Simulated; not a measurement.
# Bands by layer and vacuum level of bilayer AlClO, part 3 of 4

Wanted: the bands by layer, the work function or ionisation potential, and valence spectra of bilayer AlClO.

DFT, LDA, plane-wave PAW, default files, scalar-relativistic.

So far, gap on the k-mesh (eV): step 2 (the crystal that the slab is cut from) 3.29.

## Step 4: Layer-resolved bands, DOS and potential (continued)

Peaks of A(k,E) at the labelled points: for each region the eleven nearest the zero at most, each over 6 % of that point's highest, and the highest may be left out; weight and spread sum the levels within three half widths or 0.3 eV, so near peaks share levels. Peaks of the spectral function, the first 40 of 104 rows:

| point | weight on | E (eV) | A (1/eV) | weight near the peak | rms spread of levels (eV) |
| --- | --- | --- | --- | --- | --- |
| X | total | -4.88 | 9.074 | 4 | 0.145 |
| X | total | -4.58 | 10.38 | 4 | 0.116 |
| X | total | -4.22 | 25.2 | 8 | 0.062 |
| X | total | -2.06 | 8.375 | 2 | 0 |
| X | total | -1.7 | 8.367 | 2 | 0 |
| X | total | -0.74 | 9.065 | 4 | 0.135 |
| X | total | -0.46 | 11.27 | 8 | 0.203 |
| X | total | -0.32 | 12.24 | 6 | 0.114 |
| X | total | -0.2 | 10.93 | 6 | 0.114 |
| X | total | 6.2 | 10.17 | 4 | 0.066 |
| X | total | 6.3 | 10.23 | 4 | 0.066 |
| X | top | -4.88 | 1.407 | 0.896 | 0.133 |
| X | top | -4.58 | 3.077 | 1.285 | 0.116 |
| X | top | -4.22 | 6.212 | 2.091 | 0.067 |
| X | top | -2.06 | 1.94 | 0.459 | 0 |
| X | top | -1.7 | 2.303 | 0.556 | 0 |
| X | top | -0.74 | 2.577 | 1 | 0.133 |
| X | top | -0.46 | 2.133 | 2 | 0.239 |
| X | top | -0.18 | 4.133 | 1.407 | 0.127 |
| X | top | 6.18 | 3.494 | 1.011 | 0.051 |
| X | middle | -4.88 | 3.948 | 1.178 | 0.113 |
| X | middle | -4.6 | 1.437 | 1.619 | 0.23 |
| X | middle | -4.34 | 2.666 | 1.206 | 0.129 |
| X | middle | -4.26 | 2.789 | 0.986 | 0.062 |
| X | middle | -2.06 | 2.292 | 0.553 | 0 |
| X | middle | -1.7 | 1.778 | 0.414 | 0 |
| X | middle | -0.72 | 2.309 | 1.247 | 0.129 |
| X | middle | -0.32 | 8.657 | 2.775 | 0.064 |
| X | middle | 6.32 | 3.983 | 1.031 | 0.02 |
| Γ | total | -3.06 | 5.04 | 3 | 0.127 |
| Γ | total | -2.78 | 11.21 | 4 | 0.128 |
| Γ | total | -2 | 5.905 | 2 | 0.069 |
| Γ | total | -1.88 | 6.591 | 4 | 0.139 |
| Γ | total | -1.68 | 9.361 | 4 | 0.158 |
| Γ | total | -1.44 | 5.676 | 4 | 0.208 |
| Γ | total | -1.18 | 5.781 | 4 | 0.214 |
| Γ | total | -0.9 | 11.38 | 4 | 0.127 |
| Γ | total | -0.6 | 5.841 | 5 | 0.242 |
| Γ | total | -0.34 | 9.147 | 4 | 0.192 |
| Γ | total | -0.04 | 8.677 | 3 | 0.136 |

The DOS has structure finer than the step of the table below, so its rows give means over 2 eV, whole bins alone (the curve runs from -20.1 to 8.38 eV). Peaks (eV: height): total -13.3: 17.9, -1.9: 15.4, -0.6: 14.5, 7.0: 9.05; Cl 3p -2.0: 7.01, -1.4: 7.28, -0.6: 10.1; O 2p -4.4: 3.97, -3.6: 4.17, -1.9: 7.55, -0.6: 4.07; Al 3p -13.3: 1.65, 7.0: 3.44, 7.6: 2.57, 8.2: 2.61; Al 3s -6.3: 0.910, 5.8: 1.30, 6.3: 2.73, 6.9: 2.16.

Table of DOS by E, zero at the valence-band maximum; means over each step; values in states/eV/cell:

| E (eV) | total | Cl 3p | O 2p | Al 3p | Al 3s | Cl 3s | O 2s |
| --- | --- | --- | --- | --- | --- | --- | --- |
| -18 | 2.51 | 0.00566 | 0.00891 | 0.503 | 0.207 | 0.0100 | 1.77 |
| -16 | 1.49 | 9.2e-4 | 0.00305 | 0.188 | 0.0232 | 0.00142 | 1.27 |
| -14 | 3.93 | 0.0150 | 0.0147 | 0.399 | 0.0903 | 3.35 | 0.0561 |
| -12 | 0.0742 | 2.1e-4 | 1.7e-4 | 0.00599 | 3.7e-4 | 0.0663 | 0.00105 |
| -10 | 0 | 0 | 0 | 0 | 0 | 0 | 0 |
| -8 | 0.0118 | 8.1e-4 | 0.00750 | 2.2e-4 | 0.00320 | 0 | 0 |
| -6 | 2.96 | 0.187 | 1.96 | 0.185 | 0.524 | 0.0322 | 0.0516 |
| -4 | 6.37 | 1.84 | 3.17 | 0.851 | 0.241 | 0.112 | 0.0927 |
| -2 | 9.12 | 4.72 | 3.68 | 0.443 | 0.0718 | 0.0403 | 0.0539 |
| 0 | 5.53 | 3.98 | 1.42 | 0.0606 | 0.00778 | 0.0106 | 0.00928 |
| 2 | 0 | 0 | 0 | 0 | 0 | 0 | 0 |
| 4 | 0.295 | 0.0309 | 0.0124 | 0.0145 | 0.158 | 0.0173 | 0.0317 |
| 6 | 3.74 | 0.409 | 0.291 | 0.781 | 1.43 | 0.117 | 0.218 |

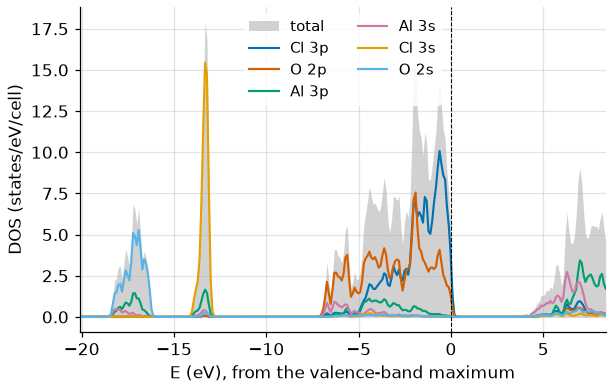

DOS against E.

This run's widths, added to any smearing of the DOS itself: Gaussian 0.15 eV, Lorentzian 0.05 eV plus 0.05 an eV of depth. Table of intensity by binding energy, zero at the valence-band maximum; values in % of the maximum within 13 eV:

| binding energy (eV) | 21.2 eV | 60 eV | 100 eV | 1486.7 eV | 5414.7 eV |
| --- | --- | --- | --- | --- | --- |
| 0.0 | 35.1 | 27.4 | 32.1 | 32.2 | 10.7 |
| 2.5 | 41.4 | 45.6 | 45.6 | 31.7 | 11.3 |
| 5.0 | 17.9 | 27.7 | 23.3 | 13.4 | 6.95 |
| 7.5 | 1.49 | 2.54 | 2.18 | 1.91 | 1.34 |
| 10.0 | 0.255 | 0.824 | 0.940 | 2.58 | 2.35 |
| 12.5 | - | 5.84 | 7.67 | 31.2 | 30.9 |
| 15.0 | - | 2.74 | 3.80 | 12.9 | 11.2 |
| 17.5 | - | 13.8 | 20.2 | 48.0 | 28.9 |
| 20.0 | - | 0.900 | 1.28 | 3.22 | 2.12 |

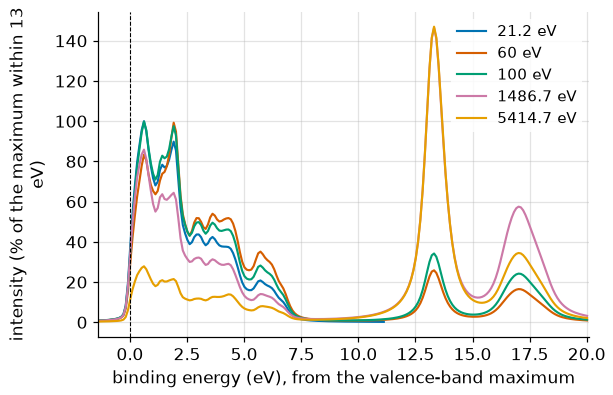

Intensity, plotted against binding energy.

Maxima picked by a test of local sharpness, so broad peaks and shoulders can be missing; peaks within 0.45 eV of a curve's cut are left out. Valence peaks, by row:

| photon energy (eV) | binding energy (eV) | height (% of the maximum within 13 eV) | main shell | its share (%) |
| --- | --- | --- | --- | --- |
| 21.2 | 5.691 | 20.85 | O 2p | 88.03 |
| 21.2 | 3.591 | 42.44 | O 2p | 58.48 |
| 21.2 | 2.991 | 43.79 | O 2p | 51.76 |
| 21.2 | 1.941 | 90.15 | Cl 3p | 52.56 |
| 21.2 | 1.391 | 78.48 | Cl 3p | 69.17 |
| 21.2 | 0.5908 | 100 | Cl 3p | 74.49 |
| 60 | 17.04 | 16.5 | O 2s | 91.09 |
| 60 | 13.29 | 25.91 | Cl 3s | 91.21 |
| 60 | 5.691 | 35.23 | O 2p | 91.24 |
| 60 | 4.291 | 51.82 | O 2p | 82.18 |
| 60 | 3.641 | 54.04 | O 2p | 80.52 |
| 60 | 2.941 | 52.02 | O 2p | 76.38 |
| 60 | 1.941 | 100 | O 2p | 75.04 |
| 60 | 0.6408 | 83.76 | O 2p | 52.68 |
| 100 | 17.04 | 24.21 | O 2s | 93.24 |
| 100 | 13.29 | 34.29 | Cl 3s | 91.94 |
| 100 | 5.691 | 28.29 | O 2p | 84.65 |
| 100 | 4.291 | 46.19 | O 2p | 68.63 |
| 100 | 3.641 | 49.54 | O 2p | 65.51 |
| 100 | 2.991 | 49.92 | O 2p | 59.01 |
| 100 | 1.941 | 97.99 | O 2p | 56.96 |
| 100 | 1.391 | 82.92 | Cl 3p | 60.34 |
| 100 | 0.6408 | 100 | Cl 3p | 66.08 |
| 1487 | 17.04 | 57.55 | O 2s | 94.04 |
| 1487 | 13.29 | 146.5 | Cl 3s | 96.69 |
| 1487 | 5.741 | 14.08 | Al 3s | 30.64 |
| 1487 | 4.291 | 29.08 | Cl 3p | 48.96 |
| 1487 | 3.641 | 31.32 | Cl 3p | 61.15 |
| 1487 | 3.041 | 32.17 | Cl 3p | 70.53 |
| 1487 | 1.891 | 64.41 | Cl 3p | 80.93 |
| 1487 | 1.391 | 64.09 | Cl 3p | 88.6 |
| 1487 | 0.5908 | 86.1 | Cl 3p | 92.17 |
| 5415 | 17.04 | 34.47 | O 2s | 91.74 |
| 5415 | 13.29 | 147 | Cl 3s | 98.07 |
| 5415 | 5.791 | 8.018 | Al 3s | 45.72 |
| 5415 | 4.341 | 13.92 | Cl 3s | 35.16 |
| 5415 | 3.041 | 11.8 | Cl 3p | 62.4 |
| 5415 | 1.891 | 21.5 | Cl 3p | 78.94 |
| 5415 | 1.391 | 21.04 | Cl 3p | 86.79 |
| 5415 | 0.5908 | 27.89 | Cl 3p | 91.98 |

The planar mean, electrostatic potential oscillates, so the rows of the table below give means over windows of 2 Å about each position, cut where the curve ends. Its maxima inside the range that stand out by 2 % of the span (Å: eV): 8.7: 0.914, 11.8: 0.774, 13.6: 6.06, 15.5: 0.774, 18.6: 0.914. Its minima: 8.0: -2.21, 10.2: -6.32, 12.5: -2.29, 14.8: -2.29, 17.0: -6.32, 19.3: -2.21.

From the valence-band maximum. The planar mean, electrostatic potential by z; means over each step:

| z (Å) | planar mean, electrostatic potential (eV) |
| --- | --- |
| 0 | 7.97 |
| 2 | 7.97 |
| 4 | 7.97 |
| 6 | 7.69 |
| 8 | 0.407 |
| 10 | -4.65 |
| 12 | -0.882 |
| 14 | 2.15 |
| 16 | -2.39 |
| 18 | -2.53 |
| 20 | 2.95 |
| 22 | 7.95 |
| 24 | 7.97 |
| 26 | 7.97 |

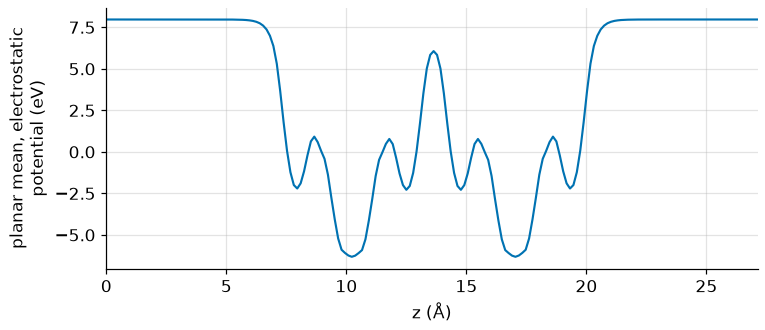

Planar mean, electrostatic potential, plotted against z.

The intensity has structure finer than the step of the table below, so its rows give means over 2 eV, whole bins alone (the curve runs from -20.1 to 1.38 eV). Peaks (eV: height): Cl K-beta -0.7: 99.8; Cl K-beta, E along x -1.7: 98.2; Cl K-beta, E along y -0.6: 158; Cl K-beta, E along z -0.6: 112; Cl L2,3 -13.3: 99.9.

Shapes are the site's partial DOS without matrix elements, which overweights lines from ligand s bands. Table of intensity by emission energy less the core level's binding energy, zero at the valence-band maximum; means over each step; 7 of 14 lines; values in % of the unpolarised maximum:

| emission energy less the core level's binding energy (eV) | Cl K-beta | Cl K-beta, E along x | Cl K-beta, E along y | Cl K-beta, E along z | Cl L2,3 | Al K-beta | Al K-beta, E along x |
| --- | --- | --- | --- | --- | --- | --- | --- |
| -18 | 0.219 | 0.201 | 0.151 | 0.304 | 1.02 | 43.0 | 37.6 |
| -16 | 0.252 | 0.248 | 0.198 | 0.310 | 3.05 | 30.0 | 26.5 |
| -14 | 0.425 | 0.382 | 0.305 | 0.588 | 47.1 | 33.4 | 42.2 |
| -12 | 0.497 | 0.514 | 0.385 | 0.591 | 17.9 | 14.6 | 21.8 |
| -10 | 0.720 | 0.847 | 0.565 | 0.748 | 1.76 | 3.46 | 4.11 |
| -8 | 1.60 | 2.19 | 1.05 | 1.57 | 0.696 | 4.51 | 4.26 |
| -6 | 6.41 | 9.09 | 2.74 | 7.39 | 1.12 | 28.6 | 23.0 |
| -4 | 28.4 | 42.6 | 12.5 | 30.1 | 2.40 | 89.1 | 104 |
| -2 | 69.6 | 80.0 | 66.3 | 62.6 | 1.04 | 55.1 | 51.4 |
| 0 | 56.7 | 17.2 | 90.2 | 62.5 | 0.357 | 11.6 | 10.7 |

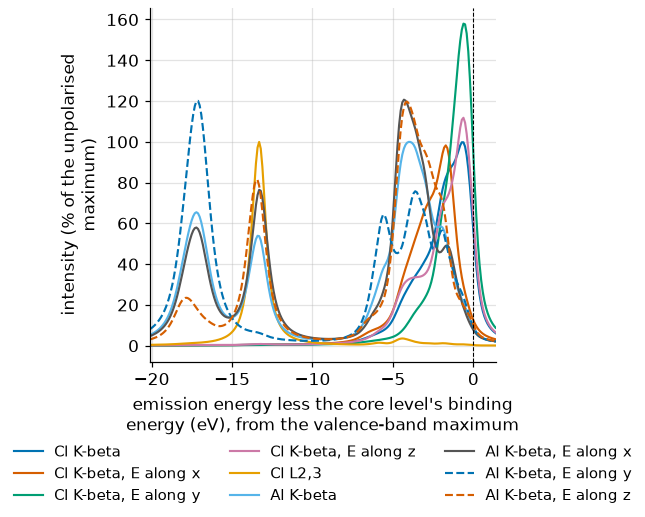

Intensity, plotted against emission energy less the core level's binding energy.

Sums over each group's atoms; left-over states aren't shared out by site. Site centres, by row:

| group | element | shell | occupied states | centre of occupied part (eV) | centre up to the window's top (eV) |
| --- | --- | --- | --- | --- | --- |
| layer 1 | Cl | 3s | 1.81 | -12.82 | -11.73 |
| layer 1 | Cl | 3p | 5.379 | -1.708 | -1.202 |
| layer 2 | Al | 3s | 0.5843 | -8.254 | 0.9337 |
| layer 2 | Al | 3p | 1.31 | -8.643 | -0.7158 |
| layer 2 | O | 2s | 1.65 | -16.26 | -13.51 |
| layer 2 | O | 2p | 5.14 | -3.185 | -2.722 |
| layer 3 | O | 2s | 1.649 | -16.26 | -13.51 |
| layer 3 | O | 2p | 5.139 | -3.186 | -2.721 |
| layer 3 | Al | 3s | 0.5849 | -8.274 | 0.9206 |
| layer 3 | Al | 3p | 1.327 | -8.673 | -1.056 |
| other layers | Cl | 3s | 5.427 | -12.86 | -11.81 |
| other layers | Cl | 3p | 16.11 | -1.798 | -1.295 |
| other layers | Al | 3s | 1.169 | -8.264 | 0.9272 |
| other layers | Al | 3p | 2.637 | -8.658 | -0.8837 |
| other layers | O | 2s | 3.299 | -16.26 | -13.51 |
| other layers | O | 2p | 10.28 | -3.185 | -2.721 |

Window up to 8.4 eV. Shell moments, by row:

| element | shell | occupied states an atom | centre of occupied part (eV) | rms width of occupied part (eV) | centre up to the window's top (eV) | rms width up to the window's top (eV) |
| --- | --- | --- | --- | --- | --- | --- |
| Cl | 3s | 1.809 | -12.85 | 2.206 | -11.79 | 4.903 |
| Cl | 3p | 5.372 | -1.775 | 1.466 | -1.272 | 2.462 |
| Al | 3s | 0.5846 | -8.264 | 5.304 | 0.9272 | 7.769 |
| Al | 3p | 1.318 | -8.658 | 6.289 | -0.8837 | 9.174 |
| O | 2s | 1.65 | -16.26 | 3.333 | -13.51 | 8.096 |
| O | 2p | 5.139 | -3.185 | 1.941 | -2.721 | 2.835 |

Shapes are the site's partial DOS without matrix elements, which overweights lines from ligand s bands. Emission peaks, by row:

| line | energy (eV) | height (%) |
| --- | --- | --- |
| Cl K-beta | -0.6408 | 100 |
| Cl K-beta, E along x | -1.741 | 98.25 |
| Cl K-beta, E along y | -0.5908 | 158.3 |
| Cl K-beta, E along z | -0.6408 | 112 |
| Cl L2,3 | -13.34 | 100 |
| Al K-beta | -17.24 | 65.46 |
| Al K-beta | -13.39 | 54.09 |
| Al K-beta | -3.991 | 100 |
| Al K-beta | -2.041 | 58.54 |
| Al K-beta, E along x | -17.24 | 58 |
| Al K-beta, E along x | -13.29 | 76.72 |
| Al K-beta, E along x | -4.291 | 120.7 |
| Al K-beta, E along x | -1.641 | 49.28 |
| Al K-beta, E along y | -17.14 | 120.3 |
| Al K-beta, E along y | -5.591 | 64.44 |
| Al K-beta, E along y | -3.591 | 75.8 |
| Al K-beta, E along y | -1.941 | 56.68 |
| Al K-beta, E along z | -17.84 | 23.51 |
| Al K-beta, E along z | -13.44 | 81.65 |
| Al K-beta, E along z | -4.141 | 119.8 |
| Al L2,3 | -17.84 | 33.64 |
| Al L2,3 | -13.39 | 22.12 |
| Al L2,3 | -6.141 | 100 |
| Al L2,3 | -4.341 | 57.61 |
| O K | -5.741 | 47.12 |
| O K | -4.241 | 65 |
| O K | -3.691 | 65.62 |
| O K | -2.991 | 60.41 |
| O K | -1.941 | 100 |
| O K | -0.6908 | 64.85 |
| O K, E along x | -6.241 | 26.75 |
| O K, E along x | -4.391 | 70.27 |
| O K, E along x | -1.891 | 151.8 |
| O K, E along y | -5.741 | 105.1 |
| O K, E along y | -3.591 | 58.14 |
| O K, E along y | -2.941 | 65.47 |
| O K, E along y | -1.941 | 85.35 |
| O K, E along z | -3.641 | 84.63 |
| O K, E along z | -1.841 | 63.63 |
| O K, E along z | -0.5908 | 150.1 |

The spectra weight each projected shell by its atomic cross section (Dirac–Hartree–Slater) and angular factor, for unpolarised light with the analyser at 54.7° from the beam. Broadening, on top of any smearing of the DOS itself: a Gaussian of 0.15 eV and a Lorentzian of 0.05 eV plus 0.05 times the binding energy (full widths), Fermi edge at 300 K. Each atom is damped by exp[−depth/(λ cos θ)], θ = 60° from the normal, λ from the universal curve. Curves are cut 10 eV under the photon energy, above any shell that the free atom's threshold puts out of reach, or at the lower edge of the window: 11.2 eV at 21.2 eV, 20.1 eV at 60 eV, 20.1 eV at 100 eV, 20.1 eV at 1486.7 eV and 20.1 eV at 5414.7 eV. Dipole terms alone, which is rough above 3 keV; no background, satellites or final-state effects.

How the area divides among the shells (%):

| shell | 21.2 eV | 60 eV | 100 eV | 1486.7 eV | 5414.7 eV |
| --- | --- | --- | --- | --- | --- |
| Cl 3s | 0.0 | 7.7 | 9.7 | 35.3 | 56.4 |
| Cl 3p | 53.4 | 20.3 | 32.7 | 32.3 | 16.4 |
| Al 3s | 0.2 | 0.9 | 0.9 | 3.1 | 4.1 |
| Al 3p | 0.2 | 1.5 | 1.6 | 0.8 | 0.3 |
| O 2s | 0.0 | 8.8 | 12.4 | 23.5 | 21.5 |
| O 2p | 46.2 | 60.8 | 42.7 | 5.0 | 1.3 |

Cross sections used, in Mb an electron:

| shell | 21.2 eV | 60 eV | 100 eV | 1486.7 eV | 5414.7 eV |
| --- | --- | --- | --- | --- | --- |
| Cl 3s | - | 0.20 | 0.13 | 0.0012 | 5.8e-5 |
| Cl 3p | 2.7 | 0.18 | 0.15 | 3.8e-4 | 5.6e-6 |
| Al 3s | 0.15 | 0.11 | 0.053 | 3.5e-4 | 1.3e-5 |
| Al 3p | 0.070 | 0.084 | 0.040 | 4.0e-5 | 4.4e-7 |
| O 2s | - | 0.41 | 0.26 | 9.4e-4 | 2.4e-5 |
| O 2p | 2.7 | 0.89 | 0.29 | 6.3e-5 | 4.6e-7 |

Regions along c: top from 17.0 to 23.4 Å, middle from 11.3 to 16.0 Å.

States with weight above 0.08 nearest the zero at X of the zone, within the window kept, -5.9 to 6.5 eV (levels that the program groups as degenerate share a row):

| E (eV) | weight, total | weight, top | weight, middle |
| --- | --- | --- | --- |
| -4.36 | 2.00 | 0.66 | 0.44 |
| -4.25 | 2.00 | 0.43 | 0.43 |
| -4.21 | 2.00 | 0.47 | 0.06 |
| -4.21 | 2.00 | 0.53 | 0.05 |
| -2.07 | 2.00 | 0.46 | 0.55 |
| -1.69 | 2.00 | 0.56 | 0.41 |
| -0.73 | 2.00 | 0.59 | 0.44 |
| -0.46 | 2.00 | 0.41 | 0.81 |
| -0.32 | 2.00 | 0.01 | 1.96 |
| -0.18 | 2.00 | 0.99 | 0.00 |

States with weight above 0.08 nearest the zero at Γ of the zone, within the window kept, -5.9 to 6.5 eV (levels that the program groups as degenerate share a row):

| E (eV) | weight, total | weight, top | weight, middle |
| --- | --- | --- | --- |
| -1.43 | 1.00 | 0.36 | 0.17 |
| -1.18 | 1.00 | 0.23 | 0.52 |
| -0.94 | 1.00 | 0.28 | 0.03 |
| -0.90 | 1.00 | 0.21 | 0.17 |
| -0.86 | 1.00 | 0.01 | 0.94 |
| -0.59 | 1.00 | 0.29 | 0.24 |
| -0.34 | 1.00 | 0.48 | 0.04 |
| -0.33 | 1.00 | 0.49 | 0.01 |
| -0.05 | 1.00 | 0.02 | 0.92 |
| -0.03 | 1.00 | 0.21 | 0.40 |

States with weight above 0.08 nearest the zero at Y of the zone, within the window kept, -5.9 to 6.5 eV (levels that the program groups as degenerate share a row):

| E (eV) | weight, total | weight, top | weight, middle |
| --- | --- | --- | --- |
| -3.41 | 2.00 | 0.31 | 0.88 |
| -3.09 | 2.00 | 0.61 | 0.29 |
| -2.99 | 2.00 | 0.72 | 0.14 |
| -2.98 | 2.00 | 0.27 | 0.07 |
| -2.07 | 2.00 | 0.52 | 0.79 |
| -1.48 | 2.00 | 0.07 | 1.82 |
| -1.38 | 2.00 | 0.62 | 0.57 |
| -1.36 | 2.00 | 0.94 | 0.01 |
| -0.72 | 2.00 | 0.63 | 0.32 |
| -0.28 | 2.00 | 0.32 | 1.06 |

States with weight above 0.08 nearest the zero at S of the zone, within the window kept, -5.9 to 6.5 eV (levels that the program groups as degenerate share a row):

| E (eV) | weight, total | weight, top | weight, middle |
| --- | --- | --- | --- |
| -3.62 | 2.00 | 0.22 | 1.46 |
| -3.42 | 2.00 | 0.43 | 0.60 |
| -3.37 | 2.00 | 0.75 | 0.24 |
| -3.29 | 2.00 | 0.54 | 0.29 |
| -2.11 | 2.00 | 0.54 | 0.49 |
| -1.87 | 2.00 | 0.49 | 0.46 |
| -1.05 | 2.00 | 0.56 | 0.51 |
| -0.99 | 2.00 | 0.44 | 0.63 |
| -0.90 | 2.00 | 0.39 | 1.01 |
| -0.67 | 2.00 | 0.63 | 0.37 |

The largest force component on a free atom is 0.080 eV/Å. The relaxation held a dispersion term that this run leaves out, so the two needn't agree; the term doesn't enter the levels.

The run (SCF, states at listed k-points, fields at the nuclei and DOS, LDA, AlClO, 12 atoms, k-mesh 8×8×1, cutoff 420 eV) took 15 s on 4 threads of AMD EPYC 7B13 (Zen 3), shared host.

[end of part 3 of 4]

[Hosts, paths, dates, database ids (printed as entryN), source tags and the programs' standing remarks are cut or masked in the printed files.]

[Maps of the electrostatic potential energy from the program leave out the sawtooth potential of an applied field or a dipole correction, so their vacuum need not be flat; work functions include it.]
